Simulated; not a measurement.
**Geometry relaxation, with input and output: Ti₉C (part 1 of 3)**

The run: geometry relaxation of Ti₉C (slab, 10 atoms in the cell). Method and program: DFT PBE, scalar-relativistic, plane waves, PAW, PAW set soft_1, no spin polarisation.

The structure derives from a Materials Project entry. The input holds or restrains some coordinates. Forces given for the steps count only the free coordinates.

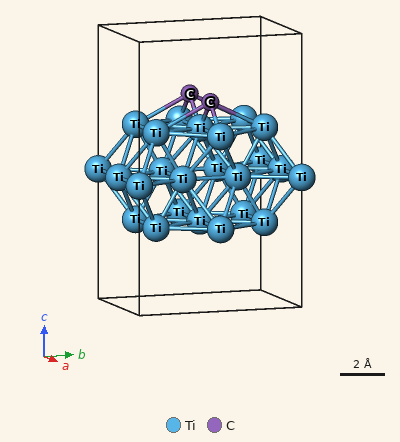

**Figure 1.** The input geometry (ball-and-stick view of the 2 × 1 repeat of the cell, with the vacuum cut short, seen slightly off an axis). An atom can appear more than once, as a periodic image.

Input file:
```yaml
crystal:
  lattice:
    - [2.8319727881, 0.0, 0.0]
    - [0.0, 7.9316622551, 0.0]
    - [0.0, 0.0, 19.9268841162]
  atoms:
    - { symbol: Ti, position: [0.0, 0.5, 0.2007338416] }
    - { symbol: Ti, position: [0.5, 0.1666666667, 0.2007338416] }
    - { symbol: Ti, position: [0.5, 0.8333333333, 0.2007338416] }
    - { symbol: Ti, position: [0.0, 0.0, 0.3122110455] }
    - { symbol: Ti, position: [0.5, 0.6684928875, 0.3108725352] }
    - { symbol: Ti, position: [0.5, 0.3315071125, 0.3108725352] }
    - { symbol: Ti, position: [0.0, 0.5, 0.417758934] }
    - { symbol: Ti, position: [0.5, 0.1666364294, 0.4228902054] }
    - { symbol: Ti, position: [0.5, 0.8333635706, 0.4228902054] }
    - { symbol: C, position: [0.5, 0.4999697627, 0.4881287039] }
basis:
  ecutwfc: 420
kpoints:
  mp_grid: { grid: [9, 4, 1] }
hamiltonian:
  xc: pbe
  pseudopotentials: { kind: paw, paw: { folder: soft_1 } }
scf:
  occupations: { method: gaussian, width: 0.1 }
output:
  forces: true
  eigenvalues: true
  write_density: true
  write_potential: true
  elf: true
  volumetric_format: npy
relax:
  adjacent_minimum: "off"
  f_tol: 0.025
  max_steps: 30
  constraints: [{ sites: [0, 1, 2, 3, 4, 5] }, { sites: [9], fix: xy }]
efield:
  axis: 3
  dipole_correction: true
  ramp_width: 0.04
```

Launched with:
```bash
dft run input.yaml --threads 4 --pin off --max-ram 12288MiB --backend cpu --events-out ev --progress --plain --runs-dir out
```

The program's output:
```
Engine: dft, aarch64-unknown-linux-gnu
Pseudopotentials: kind: paw
Pseudopotential: Ti, paw, valence charge 12, recommended cutoff 420 eV (normal), [file]
Pseudopotential: C, paw, valence charge 4, recommended cutoff 420 eV (normal), [file]
Functional definition: PBE
  parameter kappa = 0.804
  parameter beta = 0.06672455060314922
  exchange = pbe_x(kappa = kappa, mu = beta*pi^2/3)
  correlation = pbe_c(beta = beta)
Crystal: 10 atoms, lattice volume = 447.603 Å³
Basis set: ecut = 420 eV, 8753 PW (Γ), exchange–correlation on 40×108×270 points (8 copies of the dense FFT grid, shifted against one another)
Bands: 68, of which v1, the nominal top of the filled ones, is band 56 counted from 1 (55 counted from 0)
Symmetry: 2 space group operations
Space group: Pm (ITA 6), of the structure as read, at distance tolerance 7.6e-5 Å
k-points: 15 of 36 (time reversal used)
Non-local potential: Ti, projectors of the file, l = 0: 3, l = 1: 2, l = 2: 3, l = 3: 1
Non-local potential: C, projectors of the file, l = 0: 2, l = 1: 2, l = 2: 1
PAW form: soft (Blöchl's): semilocal exchange-correlation on the pseudo side does not see the compensation charge
PAW one-centre angular grid: Ti, 590 points (default); XC on 64 Gauss nodes
PAW one-centre angular grid: C, 110 points (default); XC on 64 Gauss nodes
Initial density: superposition of atomic densities (neutral atoms: chi_scale 0, normalization atom)
Initial wavefunctions: pseudopotential atomic-orbital guess
Functional: x = pbe(κ = 0.804, μ = 0.2195149727645171), c = pbe(β = 0.06672455060314922)
SCF iter   1: F=—  HF=-22750.470867 eV  |F-HF|=—  |Δ(HF+E_count)|=         —  Δρ=6.54e-2  dr2=1.25e2  ethr=3.10e-3  p=0.000 e·Å  D=4.22e-8 V/Å  ΔV_dip=-0.00 eV  dr2_dipole=1.51e1  V_vac-E_F(+/−)=8.21/8.21 eV  ⟨swp⟩=10.1  Hψ=5000  notcnv=0
efield: sawtooth ramp at fractional position 0.8244 (placed from the atoms, in the widest stretch of the axis that holds none; the zero of the levels goes with the place), width 0.0400; the density the first Hamiltonian is built on has a dipole p = 0.000 e·Å; the dipole correction subtracts the counter field D = 4.22e-8 V/Å, which shifts the + side's vacuum level by -0.00 eV against the − side's; the planar-averaged density in the ramp window peaks in size at 5.7e-7 e/Å³
preconditioner: auto → LDOS  [metal: Δε(μ)=0.040 eV  Ē_g=3.270 eV  σ=0.100 eV  W_gap=0.22  n_scr=56 (ndim 8)  ℏωp=11.1 eV  f_vac=0.537  D(μ)=11.95/eV (n_scr^D=56)  β→1.0]
SCF iter   2: F=—  HF=-22749.226704 eV  |F-HF|=—  |Δ(HF+E_count)|=    1.24e0  Δρ=7.14e-2  dr2=1.81e2  ethr=3.10e-3  p=-0.454 e·Å  D=-1.83e-1 V/Å  ΔV_dip=3.66 eV  dr2_dipole=5.69e1  V_vac-E_F(+/−)=4.67/1.01 eV  ⟨swp⟩=8.7  Hψ=3771  notcnv=0  defer=41
SCF iter   3: F=—  HF=-22740.201535 eV  |F-HF|=—  |Δ(HF+E_count)|=    9.03e0  Δρ=1.86e-2  dr2=6.55e0  ethr=3.10e-3  p=-0.134 e·Å  D=-5.43e-2 V/Å  ΔV_dip=1.08 eV  dr2_dipole=2.12e0  V_vac-E_F(+/−)=5.76/4.68 eV  ⟨swp⟩=5.2  Hψ=2657  notcnv=0  defer=47
SCF iter   4: F=—  HF=-22740.255134 eV  |F-HF|=—  |Δ(HF+E_count)|=   5.36e-2  Δρ=1.70e-2  dr2=4.57e0  ethr=3.10e-3  p=-0.058 e·Å  D=-2.35e-2 V/Å  ΔV_dip=0.47 eV  dr2_dipole=1.09e0  V_vac-E_F(+/−)=5.07/4.60 eV  ⟨swp⟩=4.0  Hψ=1684  notcnv=0  defer=33
SCF iter   5: F=—  HF=-22740.103285 eV  |F-HF|=—  |Δ(HF+E_count)|=   1.52e-1  Δρ=5.80e-3  dr2=5.35e-1  ethr=3.10e-3  p=-0.083 e·Å  D=-3.36e-2 V/Å  ΔV_dip=0.67 eV  dr2_dipole=1.19e-1  V_vac-E_F(+/−)=5.19/4.52 eV  ⟨swp⟩=1.9  Hψ=1136  notcnv=0  defer=31
SCF iter   6: F=—  HF=-22740.095233 eV  |F-HF|=—  |Δ(HF+E_count)|=   8.05e-3  Δρ=1.66e-3  dr2=3.75e-2  ethr=4.78e-4  p=-0.091 e·Å  D=-3.68e-2 V/Å  ΔV_dip=0.73 eV  dr2_dipole=4.68e-3  V_vac-E_F(+/−)=5.18/4.44 eV  ⟨swp⟩=1.9  Hψ=1214  notcnv=0  defer=31
SCF iter   7: F=—  HF=-22740.093948 eV  |F-HF|=—  |Δ(HF+E_count)|=   1.29e-3  Δρ=5.27e-4  dr2=2.18e-3  ethr=3.35e-5  p=-0.094 e·Å  D=-3.78e-2 V/Å  ΔV_dip=0.75 eV  dr2_dipole=1.28e-4  V_vac-E_F(+/−)=5.15/4.39 eV  ⟨swp⟩=2.0  Hψ=1318  notcnv=0  defer=31
SCF iter   8: F=—  HF=-22740.095095 eV  |F-HF|=—  |Δ(HF+E_count)|=   1.15e-3  Δρ=2.16e-4  dr2=4.53e-4  ethr=1.94e-6  p=-0.093 e·Å  D=-3.75e-2 V/Å  ΔV_dip=0.75 eV  dr2_dipole=3.62e-7  V_vac-E_F(+/−)=5.12/4.38 eV  ⟨swp⟩=2.5  Hψ=1414  notcnv=0  defer=31
SCF iter   9: F=—  HF=-22740.095257 eV  |F-HF|=—  |Δ(HF+E_count)|=   1.63e-4  Δρ=8.22e-5  dr2=6.65e-5  ethr=4.05e-7  p=-0.093 e·Å  D=-3.74e-2 V/Å  ΔV_dip=0.75 eV  dr2_dipole=1.46e-5  V_vac-E_F(+/−)=5.11/4.36 eV  ⟨swp⟩=2.0  Hψ=1325  notcnv=0  defer=31
SCF iter  10: F=-22740.095300 eV  HF=-22740.095295 eV  |F-HF|=4.71e-6  |Δ(HF+E_count)|=   3.75e-5  Δρ=3.93e-5  dr2=8.96e-6  ethr=1.40e-8  p=-0.092 e·Å  D=-3.74e-2 V/Å  ΔV_dip=0.75 eV  dr2_dipole=6.15e-7  V_vac-E_F(+/−)=5.11/4.36 eV  ⟨swp⟩=32.0  Hψ=11989  notcnv=0
SCF 1 converged in 10 iterations: F = -22740.095300 eV  dr2 = 8.96e-6
  greatest PAW one-centre occupation: 0.999 electrons in one spin orbital (limit 2), on the Ti atom at site 3 (counted from 0), in its partial waves of l = 0
relax step   1: F+E_penalty+E_count = -22740.09529968 eV  Δ(F+E_penalty+E_count) = +0.000e0 eV  max|allowed force component| = 1.834e0 eV/Å  Δτ_max = 0.0000 Å  (10 SCF iters, dr2 threshold 1.56e-5 eV, accepted)
Initial density: handed on by an earlier stage of this run
Initial wavefunctions: those handed on with the density
SCF iter   1: F=—  HF=-22740.457891 eV  |F-HF|=—  |Δ(HF+E_count)|=         —  Δρ=1.37e-2  dr2=3.73e0  ethr=3.10e-3  p=-0.092 e·Å  D=-3.74e-2 V/Å  ΔV_dip=0.75 eV  dr2_dipole=1.79e-2  V_vac-E_F(+/−)=5.09/4.34 eV  ⟨swp⟩=3.5  Hψ=1986  notcnv=0  defer=26
efield: sawtooth ramp at fractional position 0.8244 (handed on by an earlier solve), width 0.0400; the density the first Hamiltonian is built on has a dipole p = -0.092 e·Å; the dipole correction subtracts the counter field D = -3.74e-2 V/Å, which shifts the + side's vacuum level by +0.75 eV against the − side's; the planar-averaged density in the ramp window peaks in size at 4.8e-6 e/Å³
preconditioner: auto → LDOS  [metal: Δε(μ)=0.007 eV  Ē_g=2.610 eV  σ=0.100 eV  W_gap=0.04  n_scr=56 (ndim 8)  ℏωp=11.1 eV  f_vac=0.550  D(μ)=18.28/eV (n_scr^D=152)  β→1.0]
SCF iter   2: F=—  HF=-22740.268113 eV  |F-HF|=—  |Δ(HF+E_count)|=   1.90e-1  Δρ=4.92e-3  dr2=4.55e-1  ethr=3.10e-3  p=-0.080 e·Å  D=-3.24e-2 V/Å  ΔV_dip=0.65 eV  dr2_dipole=1.35e-1  V_vac-E_F(+/−)=5.02/4.37 eV  ⟨swp⟩=2.0  Hψ=1307  notcnv=0  defer=31
SCF iter   3: F=—  HF=-22740.275280 eV  |F-HF|=—  |Δ(HF+E_count)|=   7.17e-3  Δρ=2.33e-3  dr2=8.90e-2  ethr=4.06e-4  p=-0.081 e·Å  D=-3.27e-2 V/Å  ΔV_dip=0.65 eV  dr2_dipole=1.77e-2  V_vac-E_F(+/−)=5.00/4.35 eV  ⟨swp⟩=2.0  Hψ=1434  notcnv=0  defer=33
SCF iter   4: F=—  HF=-22740.271390 eV  |F-HF|=—  |Δ(HF+E_count)|=   3.89e-3  Δρ=9.62e-4  dr2=9.69e-3  ethr=7.95e-5  p=-0.079 e·Å  D=-3.20e-2 V/Å  ΔV_dip=0.64 eV  dr2_dipole=4.44e-4  V_vac-E_F(+/−)=4.97/4.33 eV  ⟨swp⟩=2.0  Hψ=1370  notcnv=0  defer=33
SCF iter   5: F=—  HF=-22740.270456 eV  |F-HF|=—  |Δ(HF+E_count)|=   9.33e-4  Δρ=2.41e-4  dr2=4.23e-4  ethr=8.65e-6  p=-0.077 e·Å  D=-3.13e-2 V/Å  ΔV_dip=0.62 eV  dr2_dipole=1.42e-4  V_vac-E_F(+/−)=4.96/4.34 eV  ⟨swp⟩=2.1  Hψ=1350  notcnv=0  defer=33
SCF iter   6: F=—  HF=-22740.270547 eV  |F-HF|=—  |Δ(HF+E_count)|=   9.10e-5  Δρ=1.42e-4  dr2=2.05e-4  ethr=3.78e-7  p=-0.076 e·Å  D=-3.08e-2 V/Å  ΔV_dip=0.61 eV  dr2_dipole=4.19e-5  V_vac-E_F(+/−)=4.95/4.33 eV  ⟨swp⟩=2.3  Hψ=1334  notcnv=0  defer=33
SCF iter   7: F=-22740.270577 eV  HF=-22740.270600 eV  |F-HF|=2.25e-5  |Δ(HF+E_count)|=   5.26e-5  Δρ=5.29e-5  dr2=3.62e-5  ethr=8.93e-8  p=-0.075 e·Å  D=-3.02e-2 V/Å  ΔV_dip=0.60 eV  dr2_dipole=3.72e-6  V_vac-E_F(+/−)=4.94/4.33 eV  ⟨swp⟩=24.2  Hψ=10270  notcnv=0
SCF 2 converged in 7 iterations: F = -22740.270577 eV  dr2 = 3.62e-5
[... from here on the iterations of each SCF are left out, up to the last one ...]
relax step   2: F+E_penalty+E_count = -22740.27057737 eV  Δ(F+E_penalty+E_count) = -1.753e-1 eV  max|allowed force component| = 9.683e-1 eV/Å  Δτ_max = 0.1132 Å  (7 SCF iters, dr2 threshold 1.00e-4 eV, accepted)
efield: sawtooth ramp at fractional position 0.8244 (handed on by an earlier solve), width 0.0400; the density the first Hamiltonian is built on has a dipole p = -0.075 e·Å; the dipole correction subtracts the counter field D = -3.02e-2 V/Å, which shifts the + side's vacuum level by +0.60 eV against the − side's; the planar-averaged density in the ramp window peaks in size at 3.1e-6 e/Å³
preconditioner: auto → LDOS  [metal: Δε(μ)=0.010 eV  Ē_g=2.657 eV  σ=0.100 eV  W_gap=0.06  n_scr=56 (ndim 8)  ℏωp=11.1 eV  f_vac=0.553  D(μ)=15.91/eV (n_scr^D=116)  β→1.0]
SCF 3 converged in 7 iterations: F = -22740.343942 eV  dr2 = 3.60e-5
  Residual-converged pass: ⟨swp⟩=1.0  Hψ=1080  notcnv=0  max |occ|·‖R‖ = 7.1e-9 eV (tolerance 1.0e-8 eV)  dr2=3.60e-5  dr2_onsite=1.21e-6  max |Δocc| = 3.0e-11
relax step   3: F+E_penalty+E_count = -22740.34394155 eV  Δ(F+E_penalty+E_count) = -7.336e-2 eV  max|allowed force component| = 7.617e-1 eV/Å  Δτ_max = 0.1943 Å  (7 SCF iters, dr2 threshold 5.86e-5 eV, accepted)
efield: sawtooth ramp at fractional position 0.8244 (handed on by an earlier solve), width 0.0400; the density the first Hamiltonian is built on has a dipole p = -0.030 e·Å; the dipole correction subtracts the counter field D = -1.23e-2 V/Å, which shifts the + side's vacuum level by +0.25 eV against the − side's; the planar-averaged density in the ramp window peaks in size at 3.5e-6 e/Å³
preconditioner: auto → LDOS  [metal: Δε(μ)=0.026 eV  Ē_g=2.623 eV  σ=0.100 eV  W_gap=0.14  n_scr=56 (ndim 8)  ℏωp=11.1 eV  f_vac=0.550  D(μ)=14.61/eV (n_scr^D=98)  β→1.0]
SCF 4 converged in 6 iterations: F = -22740.379457 eV  dr2 = 3.90e-5
  Residual-converged pass: ⟨swp⟩=1.0  Hψ=1080  notcnv=0  max |occ|·‖R‖ = 7.1e-9 eV (tolerance 1.0e-8 eV)  dr2=3.90e-5  dr2_onsite=1.17e-6  max |Δocc| = 5.0e-11
relax step   4: F+E_penalty+E_count = -22740.37945718 eV  Δ(F+E_penalty+E_count) = -3.552e-2 eV  max|allowed force component| = 7.969e-1 eV/Å  Δτ_max = 0.1254 Å  (6 SCF iters, dr2 threshold 1.00e-4 eV, accepted)
efield: sawtooth ramp at fractional position 0.8244 (handed on by an earlier solve), width 0.0400; the density the first Hamiltonian is built on has a dipole p = -0.020 e·Å; the dipole correction subtracts the counter field D = -7.97e-3 V/Å, which shifts the + side's vacuum level by +0.16 eV against the − side's; the planar-averaged density in the ramp window peaks in size at 5.3e-6 e/Å³
preconditioner: auto → LDOS  [metal: Δε(μ)=0.024 eV  Ē_g=2.614 eV  σ=0.100 eV  W_gap=0.13  n_scr=56 (ndim 8)  ℏωp=11.1 eV  f_vac=0.547  D(μ)=17.35/eV (n_scr^D=136)  β→1.0]
SCF 5 converged in 6 iterations: F = -22740.445724 eV  dr2 = 2.86e-5
  Residual-converged pass: ⟨swp⟩=1.1  Hψ=1081  notcnv=0  max |occ|·‖R‖ = 6.9e-9 eV (tolerance 1.0e-8 eV)  dr2=2.86e-5  dr2_onsite=8.75e-7  max |Δocc| = 8.1e-11
relax step   5: F+E_penalty+E_count = -22740.44572398 eV  Δ(F+E_penalty+E_count) = -6.627e-2 eV  max|allowed force component| = 1.963e-1 eV/Å  Δτ_max = 0.1951 Å  (6 SCF iters, dr2 threshold 1.00e-4 eV, accepted)
efield: sawtooth ramp at fractional position 0.8244 (handed on by an earlier solve), width 0.0400; the density the first Hamiltonian is built on has a dipole p = -0.004 e·Å; the dipole correction subtracts the counter field D = -1.50e-3 V/Å, which shifts the + side's vacuum level by +0.03 eV against the − side's; the planar-averaged density in the ramp window peaks in size at 3.8e-6 e/Å³
preconditioner: auto → LDOS  [metal: Δε(μ)=0.009 eV  Ē_g=2.658 eV  σ=0.100 eV  W_gap=0.05  n_scr=56 (ndim 8)  ℏωp=11.1 eV  f_vac=0.544  D(μ)=17.85/eV (n_scr^D=144)  β→1.0]
SCF 6 converged in 8 iterations: F = -22740.507282 eV  dr2 = 8.04e-7
relax step   6: F+E_penalty+E_count = -22740.50728227 eV  Δ(F+E_penalty+E_count) = -6.156e-2 eV  max|allowed force component| = 1.686e-1 eV/Å  Δτ_max = 0.1950 Å  (8 SCF iters, dr2 threshold 2.41e-6 eV, accepted)
efield: sawtooth ramp at fractional position 0.8244 (handed on by an earlier solve), width 0.0400; the density the first Hamiltonian is built on has a dipole p = 0.013 e·Å; the dipole correction subtracts the counter field D = 5.32e-3 V/Å, which shifts the + side's vacuum level by -0.11 eV against the − side's; the planar-averaged density in the ramp window peaks in size at 4.6e-6 e/Å³
preconditioner: auto → LDOS  [metal: Δε(μ)=0.014 eV  Ē_g=2.685 eV  σ=0.100 eV  W_gap=0.08  n_scr=56 (ndim 8)  ℏωp=11.1 eV  f_vac=0.540  D(μ)=18.51/eV (n_scr^D=160)  β→1.0]
SCF 7 converged in 8 iterations: F = -22740.517752 eV  dr2 = 9.64e-7
```

Run time: the PBE relaxation behind this (10 atoms in its input) took 5.1 min (wall time) on 4 threads of Arm Neoverse N1, with a peak memory of 1.1 GiB. The host was shared, so the time is rough. The program was a development build.
